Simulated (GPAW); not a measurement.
**Bands by layer and vacuum level of bilayer GeS2**

How far below the vacuum do the levels of bilayer GeS2 lie, and where along the normal do they sit?

Program: GPAW 26.7.0. Level of theory: DFT, PBEsol, PAW datasets of GPAW, plane waves, scalar-relativistic. Results are calculated unless marked as measured.

## 1. Set-up

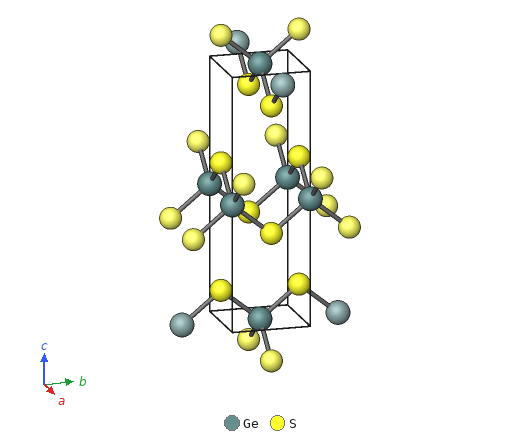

The starting structure, seen slightly off an axis (germanium teal, sulfur yellow). Some periodic images of atoms are drawn too.

As a file:

```
Ge S
1.0
     3.48735    0.00000    0.00000
     0.00000    3.48735    0.00000
     0.00000    0.00000   11.38043
Ge S
2 4
Cartesian
  1.7437 1.7437 0.0000
  0.0000 0.0000 5.6902
  1.7437 0.0000 1.4050
  1.7437 0.0000 7.0952
  0.0000 1.7437 4.2852
  0.0000 1.7437 9.9754
```

## 2. The crystal that the slab is cut from

The crystal itself, as given and without relaxation, is the reference for what the surface changes.

Input file run.py:

```python
import json
import numpy as np
from ase import Atoms
from ase.parallel import paropen
from gpaw import GPAW, PW, FermiDirac, Mixer, MixerDif, setup_paths

setup_paths.insert(0, '.')
atoms = Atoms(['Ge', 'Ge', 'S', 'S', 'S', 'S'],
              cell=[[3.48735, 0.0, 0.0], [0.0, 3.48735, 0.0], [0.0, 0.0, 11.380426]],
              scaled_positions=[[0.5, 0.5, 0.0], [0.0, 0.0, 0.5], [0.5, 0.0, 0.123456], [0.5, 0.0, 0.623456], [0.0, 0.5, 0.376544], [0.0, 0.5, 0.876544]],
              pbc=(True, True, True))
params = dict(mode=PW(420),
              xc='PBEsol',
              kpts={'size': (8, 8, 2), 'gamma': True},
              occupations=FermiDirac(0.02),
              nbands=-4,
              maxiter=200,
              txt='gs.txt')
atoms.calc = calc = GPAW(**params)
atoms.get_potential_energy()
ef = calc.get_fermi_level()
nk, ns = len(calc.get_ibz_k_points()), calc.get_number_of_spins()
out = dict(free=atoms.get_potential_energy(force_consistent=True), ef=ef, nel=calc.get_number_of_electrons(), cell=atoms.cell[:], frac=atoms.get_scaled_positions(wrap=False),
           eig=[[calc.get_eigenvalues(k, s) for k in range(nk)] for s in range(ns)], forces=atoms.get_forces(apply_constraint=False))
with paropen('out.json', 'w') as f:
    json.dump(out, f, default=lambda a: a.tolist())
```

Started as:

```console
> gpaw-setup -f PBEsol Ge > setup.log
> gpaw-setup -f PBEsol S > setup.log
> OMP_NUM_THREADS=1 mpirun -n 4 gpaw python run.py > run.log
```

What it wrote:

```text
__  _  _
 | _ |_)|_||  |
 |__||  | ||/\| - 26.7.0

units:  Angstrom and eV
cores:  4
OpenMP: True

Versions:

Paths:

Git-hashes:

OMP_NUM_THREADS: 1

Environment variables:
  GPAW_CPUPY:          False
  GPAW_DEBUG:          False
  GPAW_MPI_BACKEND:    cgpaw
  GPAW_MPI_OPTIONS:    None
  GPAW_NO_C_EXTENSION: False
  GPAW_NO_GPU_MPI:     False
  GPAW_TRACE:          False
  GPAW_USE_GPUS:       False

Input parameters:
  mode=PW(ecut=420.0),
  kpts=MonkhorstPack(size=(8, 8, 2), gamma=True),
  maxiter=200,
  nbands=-4,
  occupations=Occupations(name='fermi-dirac', width=0.02, fixmagmom=False),
  xc=XC(name='PBEsol')

Diagonalizing LCAO Hamiltonian
Converting LCAO to pw mode
   .--------.
  /|        |
 * |        |
 |S|        |
 | |        |
 | |        |
 | |        |
 | |  S     |
 | |        |
 Ge|        |
 |S|        |
 | |        |
 | |        |
 | |        |
 | .--S-----.
 |/    Ge  /
 *--------*

Atoms  # Å, Bohr magnetons
|   | symbol |        x |        y |        z |    initial magnetic moments |
|---|--------|----------|----------|----------|-----------------------------|
| 0 |     Ge | 1.743675 | 1.743675 | 0.000000 | ( 0.0000,  0.0000,  0.0000) |
| 1 |     Ge | 0.000000 | 0.000000 | 5.690213 | ( 0.0000,  0.0000,  0.0000) |
| 2 |      S | 1.743675 | 0.000000 | 1.404982 | ( 0.0000,  0.0000,  0.0000) |
| 3 |      S | 1.743675 | 0.000000 | 7.095195 | ( 0.0000,  0.0000,  0.0000) |
| 4 |      S | 0.000000 | 1.743675 | 4.285231 | ( 0.0000,  0.0000,  0.0000) |
| 5 |      S | 0.000000 | 1.743675 | 9.975444 | ( 0.0000,  0.0000,  0.0000) |

Unit cell  # Å
| periodic |        x |        y |         z |   lengths |    angles |
|----------|----------|----------|-----------|-----------|-----------|
|      yes | 3.487350 | 0.000000 |  0.000000 |  3.487350 | 90.000000 |
|      yes | 0.000000 | 3.487350 |  0.000000 |  3.487350 | 90.000000 |
|      yes | 0.000000 | 0.000000 | 11.380426 | 11.380426 | 90.000000 |

Number of symmetries: 8
Symmetry operations  # r_c * U_cc + t_c -> r_c
|   | kind |            matrix            |
|---|------|------------------------------|
| 0 |  E   |  1, 0, 0,  0, 1, 0,  0, 0, 1 |
| 1 |  σ   |  1, 0, 0,  0,-1, 0,  0, 0, 1 |
| 2 |  C2  |  0, 1, 0,  1, 0, 0,  0, 0,-1 |
| 3 |  S4  |  0, 1, 0, -1, 0, 0,  0, 0,-1 |
| 4 |  S4  |  0,-1, 0,  1, 0, 0,  0, 0,-1 |
| 5 |  C2  |  0,-1, 0, -1, 0, 0,  0, 0,-1 |
| 6 |  σ   | -1, 0, 0,  0, 1, 0,  0, 0, 1 |
| 7 |  C2  | -1, 0, 0,  0,-1, 0,  0, 0, 1 |

BZ-sampling:
  Number of BZ points: 128
  Number of IBZ points: 30

  Monkhorst-Pack size: [8, 8, 2]
  Monkhorst-Pack shift: [0.0625, 0.0625, 0.25]

K-points  # in reciprocal-cell coordinates
|     |                                coordinates |     weight |
|-----|--------------------------------------------|------------|
|   0 | (  0.00000000,   0.00000000,   0.00000000) | 0.00781250 |
|   1 | (  0.00000000,   0.00000000,   0.50000000) | 0.00781250 |
|   2 | (  0.12500000,   0.00000000,   0.00000000) | 0.03125000 |
|   3 | (  0.12500000,   0.00000000,   0.50000000) | 0.03125000 |
|   4 | (  0.12500000,   0.12500000,   0.00000000) | 0.03125000 |
|   5 | (  0.12500000,   0.12500000,   0.50000000) | 0.03125000 |
|   6 | (  0.25000000,   0.00000000,   0.00000000) | 0.03125000 |
|   7 | (  0.25000000,   0.00000000,   0.50000000) | 0.03125000 |
|   8 | (  0.25000000,   0.12500000,   0.00000000) | 0.06250000 |
|   9 | (  0.25000000,   0.12500000,   0.50000000) | 0.06250000 |
| ... |                                            |            |
|  29 | (  0.50000000,   0.50000000,   0.50000000) | 0.00781250 |

Plane wave coefficients: 2736
Cutoff: 420.0 eV

Spin-components: 1 (collinear spins)
Bands:           20
Projectors:      30
Spin-degeneracy: 2
Datatype:        complex128

  Storage: CPU
  Wave functions: 25_603_200 bytes (6_400_800 per core)
  Projectors: 32_004_000 bytes (8_001_000 per core)

Parallelization:
  kpt:    4
  domain: 1
  band:   1

Density:
  Valence electrons: 32.0
  Components: 1
  Grid points: [18 18 54]
  Charge: 0.0  # |e|

Potential:
  Grid points: [18 18 54]

species:
  Ge:
    name:    Germanium
    Z:       32.0
    valence: 4
    core:    28
    charge:  0.0  # [|e|]
    compensation charges:
      type: gauss
      rc: 0.32  # [Å]
      lmax: 2
    cutoffs:
      filter: 1.77  # [Å]
      core: 3.42  # [Å]
    projectors
    | kind |    occ | energy [eV] | rcut [Å] |
    |------|--------|-------------|----------|
    |   4s |  2.000 |     -11.738 |    1.005 |
    |   4p |  2.000 |      -3.898 |    1.005 |
    |    s |        |      15.473 |    1.005 |
    |    p |        |      23.314 |    1.005 |
    |    d |        |       0.000 |    1.005 |

    Using partial waves for Ge as LCAO basis

  S:
    name:    Sulfur
    Z:       16.0
    valence: 6
    core:    10
    charge:  0.0  # [|e|]
    compensation charges:
      type: gauss
      rc: 0.24  # [Å]
      lmax: 2
    cutoffs:
      filter: 1.77  # [Å]
      core: 1.66  # [Å]
    projectors
    | kind |    occ | energy [eV] | rcut [Å] |
    |------|--------|-------------|----------|
    |   3s |  2.000 |     -17.192 |    0.974 |
    |   3p |  4.000 |      -6.978 |    0.979 |
    |    s |        |      10.020 |    0.974 |
    |    p |        |      20.234 |    0.979 |
    |    d |        |       0.000 |    0.900 |

    Using partial waves for S as LCAO basis

Reference energy: -157472.317195  # eV

eigensolver:
  PPCG
  Converge bands: occupied
  niter=2

density mixing:
  MSR1-Mixer
  Pratt-step length: 0.05
  Maximum mixing coefficient: 0.75
  Old densities: 10
  SVD Regularization: 0.005
  Good broyden scale: 1.0
  Trust region scale: 1.0
  Backstep threshold: 4.0
  History deletion threshold: 6.0
  Fourier metric: weight=20.0, sigma=0.015

occupation numbers:
  Fermi-Dirac:
    width: 0.0200  # eV

poisson solver:
  ecut: 3360.0  # eV

xc functional:
  name: PBEsol with 2 nearest neighbor stencil

Initialization done in: 2.808 s

convergence criteria:
- Maximum [total energy] change in last 3 cyles: 0.0005 eV / valence electron
- Maximum integral of absolute [dens]ity change: 0.0001 electrons / valence electron
- Maximum integral of absolute [eigenst]ate change: 4e-08 eV^2 / valence electron
maximum number of iterations: 200

SCF iterations
|iter     |     time |      energy | eigst |  dens |
|---------|----------|-------------|-------|-------|
|iter:   1|       0s |  -29.853628 | -0.08 |       |
|iter:   2|       1s |  -29.724112 | -1.67 | -0.94 |
|iter:   3|       2s |  -29.131858 | -1.47 | -0.98 |
|iter:   4|       3s |  -29.024379 | -1.97 | -1.39 |
|iter:   5|       4s |  -29.020615 | -3.43 | -1.84 |
|iter:   6|       5s |  -29.019869c| -3.85 | -2.23 |
|iter:   7|       6s |  -29.019888c| -5.37 | -3.01 |
|iter:   8|       7s |  -29.019888c| -6.66 | -3.84 |
|iter:   9|       8s |  -29.019889c| -7.79c| -4.35c|

Converged in 9 steps
SCF loop duration: 8.458 s (0.940 s/step)
Energy contributions relative to reference atoms: (reference = -157472.317195)

Energy contributions:
  Kinetic:          44.597340
  Coulomb:         -42.187317
  Zero:              0.171971
  External:          0.000000
  Xc:              -31.601882
  Entropy:          -0.000000
  Spinorbit:         0.000000
  ----------------------------
  Free energy:     -29.019889
  Extrapolated:    -29.019889

dipole moment: (-33.720435, -33.720435, -36.987542)  # |e|*Ang

Fermi level: 4.313
Eigenvalues  # (at kpt = [0.000, 0.000, 0.000])
| band index |      eig [eV] | occ [0-2] |
|------------|---------------|-----------|
|          0 |       -11.003 |     2.000 |
|        ... |               |           |
|          8 |         0.751 |     2.000 |
|          9 |         0.751 |     2.000 |
|         10 |         0.986 |     2.000 |
|         11 |         2.658 |     2.000 |
|         12 |         3.301 |     2.000 |
|         13 |         3.301 |     2.000 |
|         14 |         3.617 |     2.000 |
|         15 |         3.617 |     2.000 |
|         16 |         4.910 |     0.000 |
|         17 |         5.614 |     0.000 |
|         18 |         5.862 |     0.000 |
|         19 |         5.883 |     0.000 |

Gap: 1.039 eV
Transition (v -> c):
  (s=0, k=20, n=15, [0.50, 0.00, 0.00]) -> (s=0, k=0, n=16, [0.00, 0.00, 0.00])
Direct/indirect transitions are different
Direct gap: 1.293 eV
Transition at: (s=0, k=0, n=15, [0.00, 0.00, 0.00])

Forces  # eV/Ang
|       x |       y |        z |
|---------|---------|----------|
| 0.00000 | 0.00000 |  0.00000 |  # Ge   0
| 0.00000 | 0.00000 |  0.00000 |  # Ge   1
| 0.00000 | 0.00000 |  0.23003 |  # S    2
| 0.00000 | 0.00000 |  0.23003 |  # S    3
| 0.00000 | 0.00000 | -0.23003 |  # S    4
| 0.00000 | 0.00000 | -0.23003 |  # S    5

Force computation time: 0.179  # s
```

It took 14 s on 4 MPI ranks of Intel Xeon Platinum 8259CL at 2.50GHz (Skylake/Cascade Lake), shared host; 54 s of CPU time.

Numbers from this step:

```
free energy       : -29.02 eV
Fermi energy      : 4.313 eV
gap on the k-mesh : 1.039 eV
```

At this level the gap is 1.04 eV on the k-mesh of the self-consistent run, which can miss the band edges.

(Part 1 of 4 ends here.)

[Logs are printed without paths, hosts, clocks, repeated set-up lines and the standing remarks that a program may print on its own settings, such as how far it seeks lower states.]

[Hosts, paths, dates, database ids (printed as entryN), source tags and the programs' standing remarks are cut or masked in the printed files.]

[Maps of the electrostatic potential energy from the unnamed code leave out the sawtooth potential of an applied field or a dipole correction, so their vacuum need not be flat; work functions include it.]
